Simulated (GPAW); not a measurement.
## MgTe: what the settings do to the optical spectrum

Aim: to see which settings the spectrum of MgTe depends on, and what each costs.

Calculated with GPAW 26.7.0; DFT, LDA, plane-wave PAW (GPAW data sets), scalar-relativistic, RPA, optical limit.

## (1) Starting point

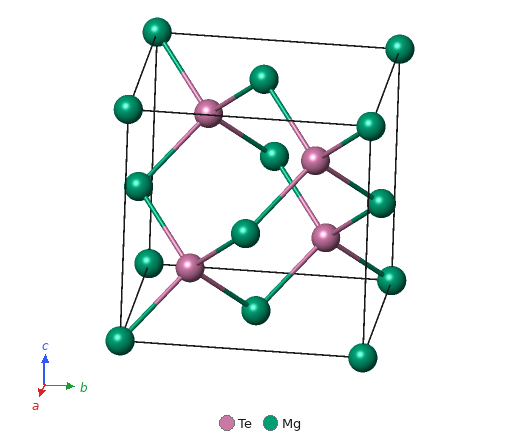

The cell as given, slightly off an axis (tellurium pink, magnesium teal). This picture shows the conventional cell, with its axes. Bonds to atoms that aren't drawn are left out. Some periodic images of atoms are drawn too.

## (2) Ground state

The self-consistent density comes first; it also tells whether there is a gap, which decides the occupations and the need for a Drude term.

This step: DFT, LDA, plane-wave PAW (GPAW data sets), scalar-relativistic, ground state (GPAW 26.7.0).

The input, gs.py:

```python
from ase import Atoms
from ase.dft.bandgap import bandgap
from gpaw import GPAW, PW, FermiDirac

atoms = Atoms(['Te', 'Mg'],
              cell=[[0.000000000000, 3.231998823900, 3.231998823900],
                    [3.231998823900, 0.000000000000, 3.231998823900],
                    [3.231998823900, 3.231998823900, 0.000000000000]],
              scaled_positions=[[0.250000000000, 0.250000000000, 0.250000000000],
                                [0.000000000000, 0.000000000000, 0.000000000000]],
              pbc=[True, True, True])
atoms.calc = GPAW(mode=PW(450), xc='LDA', kpts={'size': (6, 6, 6), 'gamma': True},
                  occupations=FermiDirac(0.05), maxiter=150, txt='gs.txt')
print('energy (eV)', atoms.get_potential_energy())
print('Fermi level (eV)', atoms.calc.get_fermi_level())
print('valence electrons', atoms.calc.get_number_of_electrons())
print('gap (eV)', bandgap(atoms.calc, output=None)[0])
print('direct gap (eV)', bandgap(atoms.calc, direct=True, output=None)[0])
atoms.calc.write('gs.gpw')
```

Command:

```bash
OMP_NUM_THREADS=1 python gs.py
```

Numbers of over 12 decimals in the logs are rounded to 6 here.

Output:

```text
__  _  _
 | _ |_)|_||  |
 |__||  | ||/\| - 26.7.0

Versions:
  Python: 3.12.14
  ASE:    3.29.0
  Numpy:  2.5.5
  Scipy:  1.18.1
  Libxc:  7.0.0

Input parameters:
  mode=PW(ecut=450.000000),
  kpts=MonkhorstPack(size=(6, 6, 6), gamma=True),
  maxiter=150,
  occupations=Occupations(name='fermi-dirac', width=0.05, fixmagmom=False),
  xc=XC(name='LDA')

Diagonalizing LCAO Hamiltonian
Converting LCAO to pw mode

[...]
|          1 |       -40.124 |     2.000 |
|          2 |       -40.124 |     2.000 |
[...]
|         10 |         7.227 |     0.000 |
|         11 |         7.227 |     0.000 |

Gap: 2.195 eV
Transition (v -> c):
  (s=0, k=0, n=7, [0.00, 0.00, 0.00]) -> (s=0, k=0, n=8, [0.00, 0.00, 0.00])
No difference between direct/indirect transitions

--- standard output ---
energy (eV) -7.419174
Fermi level (eV) 2.791148
valence electrons 16.0
gap (eV) 2.195155
direct gap (eV) 2.195155
[key lines of the parts left out:]
Converged in 8 steps
Free energy:      -7.419174
dipole moment: (-13.729904, -13.729904, -13.729904)  # |e|*Ang
```

Elapsed: 4.6 s, on 1 thread of Arm Neoverse V2, shared host; peak memory 0.14 GiB.

This step gave:

* energy: -7.419 eV
* Fermi energy: 2.791 eV
* gap on the k-mesh: 2.195 eV
* direct gap on the mesh: 2.195 eV
* electrons: 16

There is a gap, 2.20 eV on this mesh (points off the mesh can give less), so no carriers' term is needed.

## (3) Bands for the response

The response needs many more empty bands than the density does.

This step: DFT, LDA, plane-wave PAW (GPAW data sets), scalar-relativistic, bands at fixed density (GPAW 26.7.0).

The input, nscf.py:

```python
from ase.dft.bandgap import bandgap
from gpaw import GPAW, FermiDirac

calc = GPAW('gs.gpw').fixed_density(kpts={'size': (16, 16, 16), 'gamma': True}, nbands=47, convergence={'bands': 41},
                                    occupations=FermiDirac(0.001), txt='nscf.txt')
print('gap (eV)', bandgap(calc, output=None)[0])
print('direct gap (eV)', bandgap(calc, direct=True, output=None)[0])
print('top band over the Fermi level (eV)', min(calc.get_eigenvalues(kpt=k)[40] for k in range(len(calc.get_ibz_k_points()))) - calc.get_fermi_level())
calc.write('full.gpw', mode='all')
```

Command:

```bash
OMP_NUM_THREADS=1 python nscf.py
```

Output:

```text
Diagonalizing LCAO Hamiltonian
Converting LCAO to pw mode
convergence criteria:
- Maximum integral of absolute [eigenst]ate change: 4e-08 eV^2 / valence electron
maximum number of iterations: 150

SCF iterations
|iter     |      energy | eigst |  dens |
|iter:   1||             | +3.71 |       |
|iter:   2||             | +2.38 |       |
|iter:   3||             | +1.44 |       |
[...]
|iter:  13||             | -6.75 |       |
|iter:  14||             | -7.29 |       |
|iter:  15||             | -7.77c|       |
SCF steps: 15
  __  _  _
 | _ |_)|_||  |
 |__||  | ||/\| - 26.7.0

Versions:
  Python: 3.12.14
  ASE:    3.29.0
  Numpy:  2.5.5
  Scipy:  1.18.1
  Libxc:  7.0.0

Input parameters:
  mode=PW(ecut=450.000000),
  convergence={'bands': 41},
  gpts=array([24, 24, 24]),
  kpts=MonkhorstPack(size=(16, 16, 16), gamma=True),
  maxiter=150,
  nbands=47,
  occupations=Occupations(name='fermi-dirac', width=0.001, fixmagmom=False),
  parallel={},
  xc=XC(name='LDA')

--- standard output ---
gap (eV) 2.195155
direct gap (eV) 2.195155
top band over the Fermi level (eV) 28.902528
```

Wall time 3.6 min (1 thread); peak memory 0.35 GiB.

## (4) Dielectric function, RPA

Local fields let the induced charge screen the field inside the cell, which as a rule lowers ε, most along directions where the density is uneven.

This step: DFT, LDA, plane-wave PAW (GPAW data sets), scalar-relativistic, RPA, optical limit (GPAW 26.7.0).

The input, df.py:

```python
from gpaw.response.df import DielectricFunction

df = DielectricFunction('full.gpw', frequencies={'type': 'nonlinear', 'domega0': 0.03, 'omega2': 8},
                        ecut=50,
                        eta=0.1,
                        nbands=41,
                        txt='df.txt')
for direction in ['x']:
    df.get_dielectric_function(xc='RPA', direction=direction, filename=f'df_{direction}.csv')
```

Command:

```bash
OMP_NUM_THREADS=1 python df.py
```

Output:

```text
Using integrator: PointIntegrator
NonLinearFrequencyDescriptor(from 0.000 to 107.836 eV, 547 points)
Nonperiodic BCs:  [False False False]
Using integrator: PointIntegrator
NonLinearFrequencyDescriptor(from 0.000 to 107.836 eV, 547 points)
Nonperiodic BCs:  [False False False]

Calculating chi0 body with:
    Ground state adapter containing:
    Number of spins: 1
    Number of kpoints: 4096
    Number of irreducible kpoints: 145
    Number of completely occupied states: 8
    Number of partially occupied states: 8

    Linear response parametrization:
    q_c: [0.0, 0.0, 0.0]
[...]
Calculating chi0 optical extensions with:
    Ground state adapter containing:
    Number of spins: 1
    Number of kpoints: 4096
    Number of irreducible kpoints: 145
    Number of completely occupied states: 8
    Number of partially occupied states: 8

    Linear response parametrization:
    Number of frequency points: 547
    Planewave cutoff: 50.0
    Number of bands: 41
    Number of planewaves: 59
    Broadening (eta): 0.1
Integrating chi0 head and wings.

Symmetries of q_c:
    Direct symmetries (Uq -> q): 24
    Indirect symmetries (TUq -> q): 24
In total 48 allowed symmetries.

145 groups of equivalent kpoints. 96.4599609375% reduction.

Integral kind: spectral function wings
```

The job ended after 22 s (1 thread; peak memory 0.3 GiB).

This step gave:

```
electronic dielectric constant ε∞, mean over x, y and z (by symmetry where fewer were run) : 5.175
main peak of Im epsilon, first axis                                                        : 4.531 eV
```

The Im ε, E ∥ x has structure finer than the step of the table below, so its rows give means over 1 eV, whole bins alone (the curve runs from 0 to 15.0 eV). Peaks (eV: height): 4.5: 13.4.

Values under the direct gap are tails of Lorentzian lines. Table of Im ε, E ∥ x by photon energy; means over each step:

```csv
photon energy (eV),"Im ε, E ∥ x"
1,0.0451
2,0.292
3,1.66
4,6.89
5,8.19
6,5.49
7,4.06
8,2.55
9,1.73
10,1.11
11,0.649
12,0.471
13,0.404
14,0.317
```

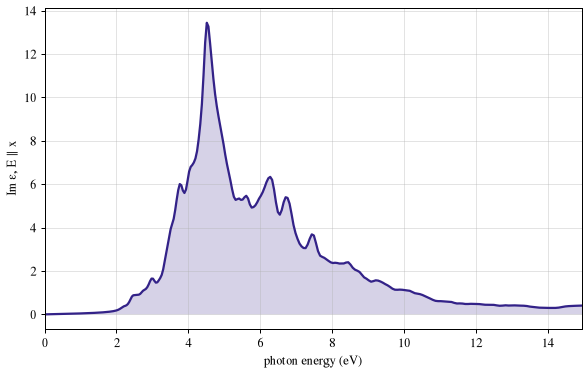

Im ε, E ∥ x, plotted against photon energy.

## (5) Scissors of 0.5 eV

A scissors shift moves all empty bands up rigidly, as a cheap stand-in for the quasiparticle correction.

df.py: that of step 4 with these lines changed.

```diff
@@ -6,2 +6,3 @@
                         nbands=41,
+                        eshift=0.5,
                         txt='df.txt')
```

Command:

```bash
OMP_NUM_THREADS=1 python df.py
```

Output:

```text
Using integrator: PointIntegrator
NonLinearFrequencyDescriptor(from 0.000 to 107.836 eV, 547 points)
Nonperiodic BCs:  [False False False]
Using integrator: PointIntegrator
NonLinearFrequencyDescriptor(from 0.000 to 107.836 eV, 547 points)
Nonperiodic BCs:  [False False False]

Calculating chi0 body with:
    Ground state adapter containing:
    Number of spins: 1
    Number of kpoints: 4096
    Number of irreducible kpoints: 145
    Number of completely occupied states: 8
    Number of partially occupied states: 8

    Linear response parametrization:
    q_c: [0.0, 0.0, 0.0]
[...]
Calculating chi0 optical extensions with:
    Ground state adapter containing:
    Number of spins: 1
    Number of kpoints: 4096
    Number of irreducible kpoints: 145
    Number of completely occupied states: 8
    Number of partially occupied states: 8

    Linear response parametrization:
    Number of frequency points: 547
    Planewave cutoff: 50.0
    Number of bands: 41
    Number of planewaves: 59
    Broadening (eta): 0.1
Integrating chi0 head and wings.

Symmetries of q_c:
    Direct symmetries (Uq -> q): 24
    Indirect symmetries (TUq -> q): 24
In total 48 allowed symmetries.

145 groups of equivalent kpoints. 96.4599609375% reduction.

Integral kind: spectral function wings
```

It took 22 s on 1 thread; peak memory 0.3 GiB.

This step gave:

- electronic dielectric constant ε∞, mean over x, y and z (by symmetry where fewer were run): 4.818
- main peak of Im epsilon, first axis: 5.034 eV

The Im ε has structure finer than the step of the table below, so its rows give means over 1 eV, whole bins alone (the curve runs from 0 to 15.0 eV). Peaks (eV: height): base run 4.5: 13.4; scissors of 0.5 eV 5.0: 13.5.

The runs together. Table of Im ε by photon energy; means over each step:

```csv
photon energy (eV),base run,scissors of 0.5 eV
1,0.0451,0.0305
2,0.292,0.0951
3,1.66,0.811
4,6.89,3.76
5,8.19,9.48
6,5.49,5.60
7,4.06,5.33
8,2.55,3.07
9,1.73,2.18
10,1.11,1.37
11,0.649,0.888
12,0.471,0.537
13,0.404,0.438
14,0.317,0.365
```

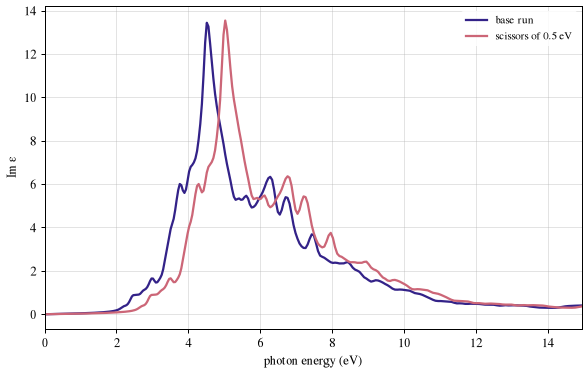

Im ε, plotted against photon energy.

ε∞ goes from 5.17 to 4.82 and the main peak goes from 4.53 to 5.03 eV, at about the same cost with the bands' step included (this step alone took 22 s, against 22 s).

## (6) Local-field cutoff, 100 eV

Local fields come from the short-wavelength part of the response; the cutoff sets how many plane waves describe it.

The input, df.py:

```python
from gpaw.response.df import DielectricFunction

df = DielectricFunction('full.gpw', frequencies={'type': 'nonlinear', 'domega0': 0.03, 'omega2': 8},
                        ecut=100,
                        eta=0.1,
                        nbands=41,
                        txt='df.txt')
for direction in ['x']:
    df.get_dielectric_function(xc='RPA', direction=direction, filename=f'df_{direction}.csv')
```

Command:

```bash
OMP_NUM_THREADS=1 python df.py
```

Output:

```text
Using integrator: PointIntegrator
NonLinearFrequencyDescriptor(from 0.000 to 107.836 eV, 547 points)
Nonperiodic BCs:  [False False False]
Using integrator: PointIntegrator
NonLinearFrequencyDescriptor(from 0.000 to 107.836 eV, 547 points)
Nonperiodic BCs:  [False False False]

Calculating chi0 body with:
    Ground state adapter containing:
    Number of spins: 1
    Number of kpoints: 4096
    Number of irreducible kpoints: 145
    Number of completely occupied states: 8
    Number of partially occupied states: 8

    Linear response parametrization:
    q_c: [0.0, 0.0, 0.0]
[...]
Calculating chi0 optical extensions with:
    Ground state adapter containing:
    Number of spins: 1
    Number of kpoints: 4096
    Number of irreducible kpoints: 145
    Number of completely occupied states: 8
    Number of partially occupied states: 8

    Linear response parametrization:
    Number of frequency points: 547
    Planewave cutoff: 100.0
    Number of bands: 41
    Number of planewaves: 169
    Broadening (eta): 0.1
Integrating chi0 head and wings.

Symmetries of q_c:
    Direct symmetries (Uq -> q): 24
    Indirect symmetries (TUq -> q): 24
In total 48 allowed symmetries.

145 groups of equivalent kpoints. 96.4599609375% reduction.

Integral kind: spectral function wings
```

It took 31 s on 1 thread; peak memory 0.92 GiB.

Read-outs, printed or worked out from the files:

* electronic dielectric constant ε∞, mean over x, y and z (by symmetry where fewer were run): 5.164
* main peak of Im epsilon, first axis: 4.532 eV

The Im ε has structure finer than the step of the table below, so its rows give means over 1 eV, whole bins alone (the curve runs from 0 to 15.0 eV). Peaks (eV: height): base run 4.5: 13.4; local-field cutoff, 100 eV 4.5: 13.4.

The runs together. The Im ε by photon energy; means over each step:

```csv
photon energy (eV),base run,"local-field cutoff, 100 eV"
1,0.0451,0.0449
2,0.292,0.290
3,1.66,1.64
4,6.89,6.85
5,8.19,8.18
6,5.49,5.49
7,4.06,4.06
8,2.55,2.55
9,1.73,1.73
10,1.11,1.11
11,0.649,0.650
12,0.471,0.471
13,0.404,0.405
14,0.317,0.317
```

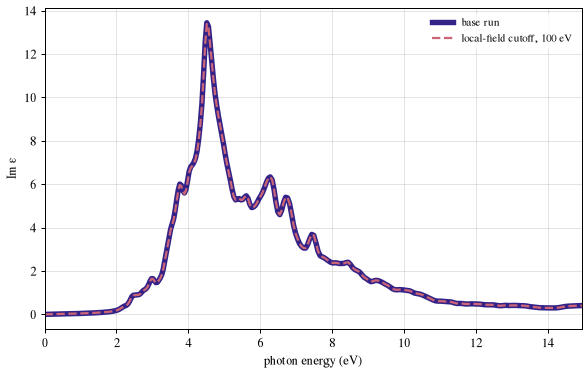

Im ε, plotted against photon energy.

ε∞ goes from 5.17 to 5.16 and the main peak stays at 4.53 eV, at about the same cost with the bands' step included (this step alone took 31 s, against 22 s).

## (7) Another setting tried

In this try the input is made faulty on purpose, to show what that does.

df.py: that of step 6 with these lines changed.

```diff
@@ -3,4 +3,4 @@
 df = DielectricFunction('full.gpw', frequencies={'type': 'nonlinear', 'domega0': 0.03, 'omega2': 8},
-                        ecut=100,
-                        eta=0.1,
+                        ecut=50,
+                        eta=0.005,
                         nbands=41,
```

Command:

```bash
OMP_NUM_THREADS=1 python df.py
```

Output:

```text
Using integrator: PointIntegrator
NonLinearFrequencyDescriptor(from 0.000 to 107.836 eV, 547 points)
Nonperiodic BCs:  [False False False]
Using integrator: PointIntegrator
NonLinearFrequencyDescriptor(from 0.000 to 107.836 eV, 547 points)
Nonperiodic BCs:  [False False False]

Calculating chi0 body with:
    Ground state adapter containing:
    Number of spins: 1
    Number of kpoints: 4096
    Number of irreducible kpoints: 145
    Number of completely occupied states: 8
    Number of partially occupied states: 8

    Linear response parametrization:
    q_c: [0.0, 0.0, 0.0]
    Number of frequency points: 547
    Planewave cutoff: 50.0
    Number of bands: 41
    Number of planewaves: 59
    Broadening (eta): 0.005

Integrating chi0 body.

Symmetries of q_c:
    Direct symmetries (Uq -> q): 24
    Indirect symmetries (TUq -> q): 24
In total 48 allowed symmetries.

145 groups of equivalent kpoints. 96.4599609375% reduction.

Integral kind: spectral function

Calculating chi0 optical extensions with:
    Ground state adapter containing:
    Number of spins: 1
    Number of kpoints: 4096
    Number of irreducible kpoints: 145
    Number of completely occupied states: 8
    Number of partially occupied states: 8

    Linear response parametrization:
    Number of frequency points: 547
    Planewave cutoff: 50.0
    Number of bands: 41
    Number of planewaves: 59
    Broadening (eta): 0.005
Integrating chi0 head and wings.

Symmetries of q_c:
    Direct symmetries (Uq -> q): 24
    Indirect symmetries (TUq -> q): 24
In total 48 allowed symmetries.

145 groups of equivalent kpoints. 96.4599609375% reduction.

Integral kind: spectral function wings
```

The job ended after 22 s (1 thread; peak memory 0.3 GiB).

The run finished. A setting was moved off its sound value on purpose, so it serves as a test and not as the result.

The fault put into the input: a broadening far under the mesh's level spacing.

The base run's input doesn't have this fault.

ε∞ hardly moves (5.175 to 5.177), at about the same cost with the bands' step included (this step alone took 22 s, against 22 s). The lines are 0.005 eV wide here and 0.1 eV there, which moves peaks by itself.

The Im ε has structure finer than the step of the table below, so its rows give means over 1 eV, whole bins alone (the curve runs from 0 to 15.0 eV). Peaks (eV: height): sound run 4.5: 13.4; this run 3.8: 11.1, 4.0: 10.4, 4.5: 25.2, 5.4: 6.77, 5.7: 6.81, 6.3: 8.35, 6.7: 6.90.

The runs together. Table of Im ε by photon energy; means over each step:

```csv
photon energy (eV),sound run,this run
1,0.0451,0.00226
2,0.292,0.180
3,1.66,1.37
4,6.89,7.12
5,8.19,8.77
6,5.49,5.66
7,4.06,4.08
8,2.55,2.49
9,1.73,1.69
10,1.11,1.08
11,0.649,0.603
12,0.471,0.447
13,0.404,0.388
14,0.317,0.290
```

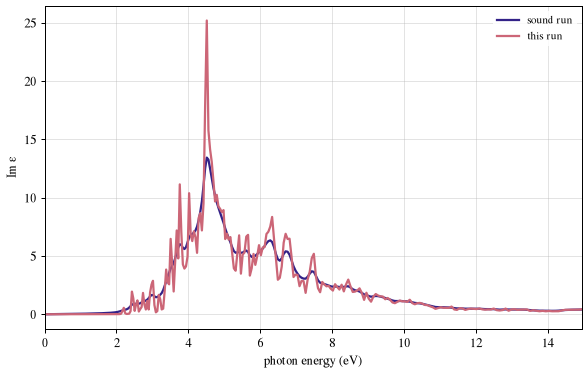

Im ε, plotted against photon energy.

## (8) Tetrahedron sum

Tetrahedron integration interpolates energies linearly between mesh points.

df.py: that of step 7 with these lines changed.

```diff
@@ -4,4 +4,5 @@
                         ecut=50,
-                        eta=0.005,
+                        eta=0.1,
                         nbands=41,
+                        integrationmode='tetrahedron integration',
                         txt='df.txt')
```

Command:

```bash
OMP_NUM_THREADS=1 python df.py
```

Output:

```text
Using integrator: TetrahedronIntegrator
NonLinearFrequencyDescriptor(from 0.000 to 107.836 eV, 547 points)
Nonperiodic BCs:  [False False False]
Using integrator: TetrahedronIntegrator
NonLinearFrequencyDescriptor(from 0.000 to 107.836 eV, 547 points)
Nonperiodic BCs:  [False False False]

Calculating chi0 body with:
    Ground state adapter containing:
    Number of spins: 1
    Number of kpoints: 4096
    Number of irreducible kpoints: 145
    Number of completely occupied states: 8
    Number of partially occupied states: 8

    Linear response parametrization:
[...]
Calculating chi0 optical extensions with:
    Ground state adapter containing:
    Number of spins: 1
    Number of kpoints: 4096
    Number of irreducible kpoints: 145
    Number of completely occupied states: 8
    Number of partially occupied states: 8

    Linear response parametrization:
    Number of frequency points: 547
    Planewave cutoff: 50.0
    Number of bands: 41
    Number of planewaves: 59
    Broadening (eta): 0.1
Integrating chi0 head and wings.

Symmetries of q_c:
    Direct symmetries (Uq -> q): 24
    Indirect symmetries (TUq -> q): 24
In total 48 allowed symmetries.

145 groups of equivalent kpoints. 96.4599609375% reduction.
```

Run time: 26 s. Hardware: 1 thread; peak memory 0.31 GiB.

Read-outs, printed or worked out from the files:

```
electronic dielectric constant ε∞, mean over x, y and z (by symmetry where fewer were run) : 5.149
main peak of Im epsilon, first axis                                                        : 4.571 eV
```

The tetrahedron sum gives smoother curves; where it departs from the point sum, at least one of the two isn't converged on this mesh.

The Im ε has structure finer than the step of the table below, so its rows give means over 1 eV, whole bins alone (the curve runs from 0 to 15.0 eV). Peaks (eV: height): base run 4.5: 13.4; tetrahedron sum 4.6: 12.7.

The runs together. Table of Im ε by photon energy; means over each step:

```csv
photon energy (eV),base run,tetrahedron sum
1,0.0451,0.0431
2,0.292,0.230
3,1.66,1.54
4,6.89,6.82
5,8.19,8.33
6,5.49,5.49
7,4.06,4.14
8,2.55,2.57
9,1.73,1.75
10,1.11,1.12
11,0.649,0.655
12,0.471,0.467
13,0.404,0.407
14,0.317,0.324
```

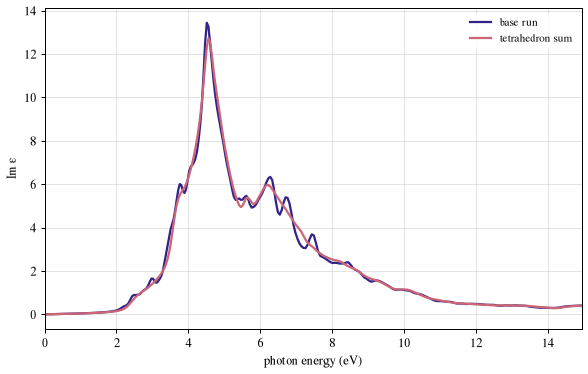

Im ε against photon energy.

ε∞ goes from 5.17 to 5.15 and the main peak goes from 4.53 to 4.57 eV, at about the same cost with the bands' step included (this step alone took 26 s, against 22 s).

## (9) The ladder

Missteps, static runs and runs along another axis are left out of this table.

Times include the step that made the bands; memory is that of the last step alone.

Times are for 1 thread of Arm Neoverse V2, shared host. The runs compared:

```csv
no.,run,"electronic dielectric constant ε∞, mean over x, y and z (by symmetry where fewer were run)","main peak of Im epsilon, first axis (eV)",time,memory (GiB)
1,"dielectric function, RPA",5.175,4.531,3.9 min,0.3
2,scissors of 0.5 eV,4.818,5.034,3.9 min,0.3
3,"local-field cutoff, 100 eV",5.164,4.532,4.1 min,0.92
4,tetrahedron sum,5.149,4.571,4 min,0.31
```

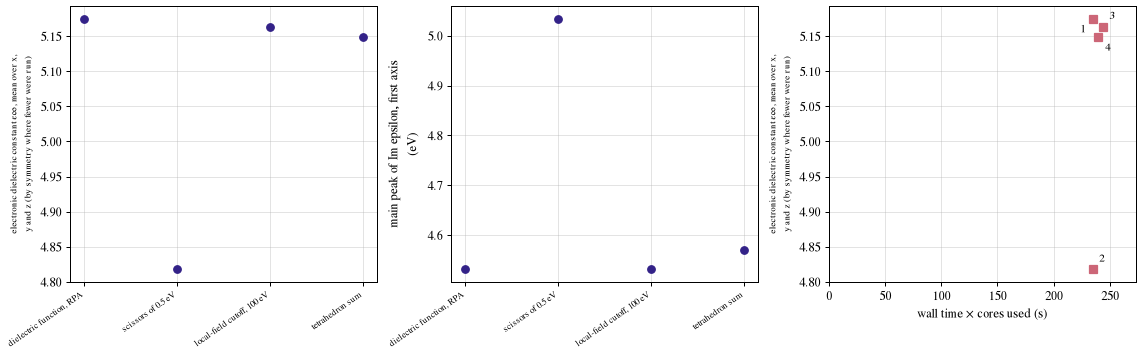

The series as plots; the last panel sets the first result against cost, with the runs numbered as in the table.

## (10) Summary of results

| Property | Result |
| --- | --- |
| electronic dielectric constant ε∞, mean over x, y and z (by symmetry where fewer were run) (RPA) | 5.17 |
| main peak of Im epsilon, first axis | 4.53 eV |

In words: ε∞, missteps apart, moves most in “scissors of 0.5 eV” (-7 %). It changes by under 1 % in “tetrahedron sum” and “local-field cutoff, 100 eV”. On the mesh the gap is 2.20 eV and the least direct gap 2.20 eV. Across the runs of step 9 the electronic dielectric constant ε∞, mean over x, y and z (by symmetry where fewer were run) runs from 4.82 (scissors of 0.5 eV) to 5.17 (dielectric function, RPA). Excitons and phonon-assisted transitions are missing; LDA gaps are as a rule too small, which pulls the onset down and ε∞ up. Spin-orbit coupling is left out although heavy atoms are present. The sum runs over mesh points, so small or evenly spaced maxima can still be ripples of the mesh.

[Machine, clock and banner lines and Python warnings are left out of the logs.]

[Logs are printed without paths, hosts, clocks, repeated set-up lines and the standing remarks that a program may print on its own settings, such as how far it seeks lower states.]

[Hosts, paths, dates, database ids (printed as entryN), source tags and the programs' standing remarks are cut or masked in the printed files.]
